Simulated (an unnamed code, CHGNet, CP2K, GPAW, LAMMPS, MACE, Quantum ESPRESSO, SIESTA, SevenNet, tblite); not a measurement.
# Forces in water on Al(100) at 300 K (96 atoms), program by program

Aim: forces, pressure of water on Al(100) at 300 K (96 atoms) at one geometry, from other programs and methods, against plane-wave PBE.

Results are calculated, not measured.

## 1. The cell

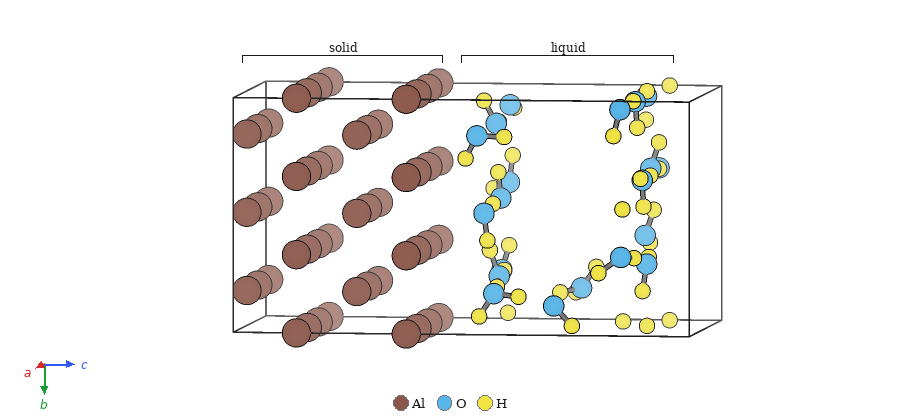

The cell (aluminium brown, oxygen blue, hydrogen yellow). Bonds to atoms that aren't drawn are left out. Some periodic images of atoms are drawn too.

The cell holds 96 atoms (36 Al, 20 O and 40 H), with edges of 8.59, 8.59 and 16.81 Å. Recipe: 20 H2O placed at random, at 0.997 g/cm³, on a fixed slab of Al(100), 4 layers of 3 x 3 atoms, a = 4.05 Å, filling the gap to the slab's periodic image; overlaps pushed apart, then 10 ps at 400 K with 12-6 metals of Heinz, Vaia, Farmer and Naik (J. Phys. Chem. C 112, 17281 (2008)); SPC/E water (Berendsen, Grigera and Straatsma, J. Phys. Chem. 91, 6269 (1987)). Snapshot after 20 ps at 300 K and fixed volume. The density is 1.78 g/cm³.

## 2. The reference input

Quantum ESPRESSO 7.5: Kohn-Sham DFT, PBE, SSSP efficiency 1.3.0 pseudopotentials, plane waves. Its input, pw.in:

```
&control
  calculation = 'scf'
  pseudo_dir = './pseudo'
  outdir = './tmp'
  disk_io = 'none'
  tprnfor = .true.
  tstress = .true.
/
&system
  ibrav = 0
  nat = 96
  ntyp = 3
  ecutwfc = 60
  ecutrho = 480
  nosym = .true.
  occupations = 'smearing'
  smearing = 'fd'
  degauss = 0.003675
/
&electrons
  conv_thr = 4.8e-07
  electron_maxstep = 100
  mixing_beta = 0.2
  mixing_mode = 'local-TF'
  diagonalization = 'david'
/
ATOMIC_SPECIES
Al 26.982 Al.upf
O 15.999 O.upf
H 1.008 H.upf
CELL_PARAMETERS angstrom
8.59135 0.00000 0.00000
0.00000 8.59135 0.00000
0.00000 0.00000 16.80510
ATOMIC_POSITIONS crystal
Al 0.16667 0.16667 0.00000
Al 0.50000 0.16667 0.00000
Al 0.83334 0.16667 0.00000
Al 0.16667 0.50000 0.00000
[... 90 atom lines left out ...]
H 0.03846 0.09930 0.52949
H 0.17221 0.96449 0.52541
K_POINTS gamma
```

```console
$ OMP_NUM_THREADS=1 mpirun -np 4 pw.x -in pw.in > output.txt
```

Run time: 4.1 min. Hardware: 4 MPI ranks of Arm Neoverse V2, shared host; peak memory 4.3 GiB; 17 min of CPU time.

It converged with an r.m.s. force component of 0.53 eV/Å and a pressure of -0.46 GPa.

## 3. What was run beside it

- CHGNet: machine-learned potential, published weights.
- CP2K 2026.2: Gaussian basis with GTH pseudopotentials and a plane-wave density; labels give functional, basis (MOLOPT sets; SR short-range, UZH the newer set with its own potentials), grid cutoff/relative cutoff and solver (OT: orbital transformation; TRS4, TC2, SIGN: linear-scaling purification with its sparsity filter), or its built-in tight binding.
- GPAW 26.7.0: PAW with atomic orbitals (LCAO), plane waves or a real-space grid of spacing h.
- MACE: machine-learned potential, published weights.
- SIESTA 5.4.2: numerical atomic orbitals, whose automatically made sets are far from complete, with PseudoDojo norm-conserving potentials that we converted to its format (checked against plane waves on the same files for H, C, O, Si, Ge and Ca alone); labels give functional, basis size, energy shift and mesh cutoff.
- SevenNet: machine-learned potential, published weights.
- tblite 0.8.0: extended tight binding, driven from Python.

All use the same cell and atoms, and the electronic-structure runs the same k-mesh.

## 4. Side by side

Differences are against the reference: forces as r.m.s. over components, share as that over the reference's r.m.s. force, slope as the fitted ratio of a run's forces to the reference's.

```csv
run,"Δ force, r.m.s. (meV/Å)",share (%),slope,Δ pressure (GPa),cores,CPU time,memory (GiB)
reference,-,-,-,-,4,17 min,4.3
CHGNet 0.3.0 potential,230,43.0,0.630,0.0207,-,-,-
"CP2K BLYP, DZVP-MOLOPT-SR, 600/50 Ry, diagonalisation",77.0,14.4,1.033,2.26,-,-,-
"CP2K PBE+D3, DZVP-MOLOPT-SR, 600/50 Ry, diagonalisation",37.4,7.01,1.035,-0.940,-,-,-
"CP2K PBE, DZVP-MOLOPT (SR for Al), 600/50 Ry, diagonalisation",52.4,9.81,0.993,0.170,-,-,-
"CP2K PBE, DZVP-MOLOPT-SR, 300/50 Ry, diagonalisation (coarse)",71.4,13.4,1.036,0.0829,-,-,-
"CP2K PBE, DZVP-MOLOPT-SR, 420/50 Ry, diagonalisation (coarse)",47.4,8.88,1.025,0.0533,-,-,-
"CP2K PBE, DZVP-MOLOPT-SR, 600/50 Ry, diagonalisation",34.7,6.50,1.025,0.045,-,-,-
"CP2K PBE, SZV-MOLOPT-SR, 600/50 Ry, diagonalisation (coarse)",1314,246,-0.402,7.58,-,-,-
"CP2K PBE, TZV2P-UZH, 600/50 Ry, diagonalisation",38.5,7.20,0.971,0.166,-,-,-
"GPAW PBE, LCAO dzp, h 0.18 Å",302,56.6,0.699,-,-,-,-
"GPAW PBE, LCAO dzp, h 0.18 Å, other mixer settings",303,56.8,0.699,-,-,-,-
"GPAW PBE, LCAO szp(dzp), h 0.18 Å (coarse)",1211,227,-0.189,-,-,-,-
"GPAW revPBE, LCAO dzp, h 0.18 Å",260,48.8,0.769,-,-,-,-
MACE MP-0b3 medium potential,285,53.3,0.625,-0.622,-,-,-
"SIESTA PBE, DZP, shift 0.01 Ry, mesh 150 Ry (coarse)",164,30.8,0.832,-0.237,-,-,-
"SIESTA PBE, DZP, shift 0.01 Ry, mesh 500 Ry",161,30.1,0.836,-0.230,-,-,-
"SIESTA PBE, DZP, shift 0.04 Ry, mesh 500 Ry (coarse)",191,35.8,0.930,-2.97,-,-,-
"SIESTA PBE, SZ, shift 0.01 Ry, mesh 500 Ry (coarse)",2210,414,-1.460,11.3,-,-,-
"SIESTA optB88-vdW, PBE potentials, DZP, shift 0.01 Ry, mesh 500 Ry",204,38.2,0.757,1.08,-,-,-
SevenNet l3i5 potential,234,43.7,0.683,-0.263,-,-,-
tblite GFN2-xTB,324,60.7,0.917,-2.54,-,-,-
```

Rows marked coarse were listed beforehand as settings not expected to be converged; some can still land near the reference.

Left out of this page: tblite IPEA1-xTB (killed or ended with an error).

Runs without a result: CP2K GFN1-xTB, diagonalisation (not converged).

CPU time is summed over cores on shared hosts, so it is rough.

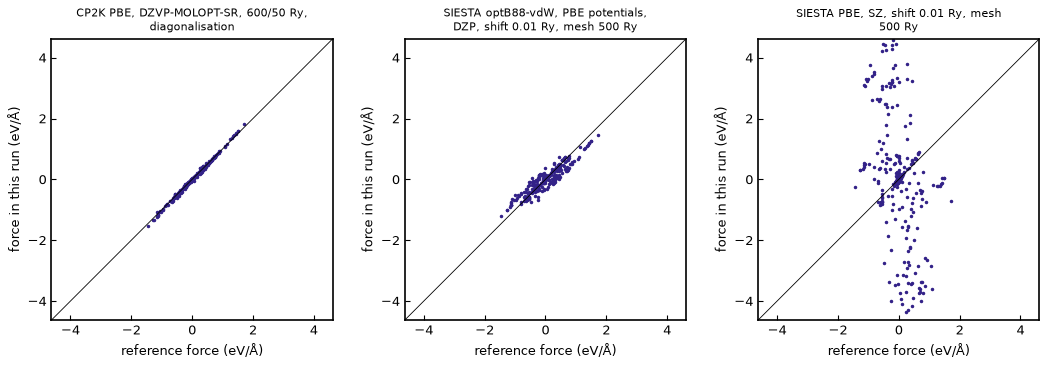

Force components against those of the reference; the line marks equality. Points beyond the frame are left out.

## 5. Findings

Forces lie from 6.5 % (CP2K PBE, DZVP-MOLOPT-SR, 600/50 Ry, diagonalisation) to 414 % (SIESTA PBE, SZ, shift 0.01 Ry, mesh 500 Ry, coarse) of the reference's r.m.s. force of 0.53 eV/Å away from it. The PBE runs in local orbitals, coarse settings apart, differ by 6.5 % (CP2K PBE, DZVP-MOLOPT-SR, 600/50 Ry, diagonalisation) to 57 % (GPAW PBE, LCAO dzp, h 0.18 Å, other mixer settings); basis, grid and potentials can all enter. Tight binding differs by 61 % (tblite GFN2-xTB); it is another model, with fitted parameters of its own, and the xTB methods hold dispersion. Machine-learned potentials differ by 43 % (CHGNet 0.3.0 potential) to 53 % (MACE MP-0b3 medium potential); they were trained on other programs' data. Among those trained on PBE data the slope goes as low as 0.62, with a correlation of 0.86, so directions differ as well as sizes.

Rows with another functional or a dispersion term differ by 7.0 % (CP2K PBE+D3, DZVP-MOLOPT-SR, 600/50 Ry, diagonalisation) to 49 % (GPAW revPBE, LCAO dzp, h 0.18 Å), which mixes the change of model with differences of basis and potentials, some of them made for another functional. Runs with settings chosen to be coarse differ by 8.9 % (CP2K PBE, DZVP-MOLOPT-SR, 420/50 Ry, diagonalisation) to 414 % (SIESTA PBE, SZ, shift 0.01 Ry, mesh 500 Ry), their programs' other errors included. In GPAW PBE, LCAO dzp, h 0.18 Å the difference has nearly one length on every H (0.60 eV/Å) and points along its bond, outwards: this method prefers longer bonds, and stiff bonds to hydrogen turn a small shift into a large force. From CP2K PBE, DZVP-MOLOPT-SR, 300/50 Ry, diagonalisation to the finer CP2K PBE, DZVP-MOLOPT-SR, 600/50 Ry, diagonalisation the share falls from 13 to 6.5 %. From SIESTA PBE, DZP, shift 0.01 Ry, mesh 150 Ry to the finer SIESTA PBE, DZP, shift 0.01 Ry, mesh 500 Ry the share goes from 30.8 to 30.1 %, so the grid isn't what parts these runs from the reference. Pressures at PBE, coarse settings apart, lie -0.23 to +0.17 GPa from the reference's.

Caveats: Periodic xTB results under one method name differ between programs and library versions. With short bonds to hydrogen, sets of potentials differ among themselves by several per cent in forces even at converged cutoffs, so the reference isn't exact here either. The reference's pressure holds the uncorrected Pulay stress of its 60 Ry basis, so small pressure differences may be the reference's own error. Machine-learned potentials mimic data converged in k, so the reference's own k-point error enters their differences. The network of contacts between molecules at the start is that of the classical potential that made the cell, and needn't be the one that DFT or experiment would give. The reference's PBE has no dispersion term, which matters for the binding between molecules or layers. The electronic-structure runs sample only Γ, in a cell whose shortest periodic width is 9 Å, which is coarse for a cell with partly filled levels. Where levels are smeared, the DFT runs use Fermi–Dirac occupations at 580 K (0.05 eV), and energies are free energies. The reference's cutoffs and mesh weren't converged further here.

[Logs are printed without paths, hosts, clocks, repeated set-up lines and the standing remarks that a program may print on its own settings, such as how far it seeks lower states.]

[Hosts, paths, dates, database ids (printed as entryN), source tags and the programs' standing remarks are cut or masked in the printed files.]

[Cells were taken only where this reference lay near another plane-wave run.]
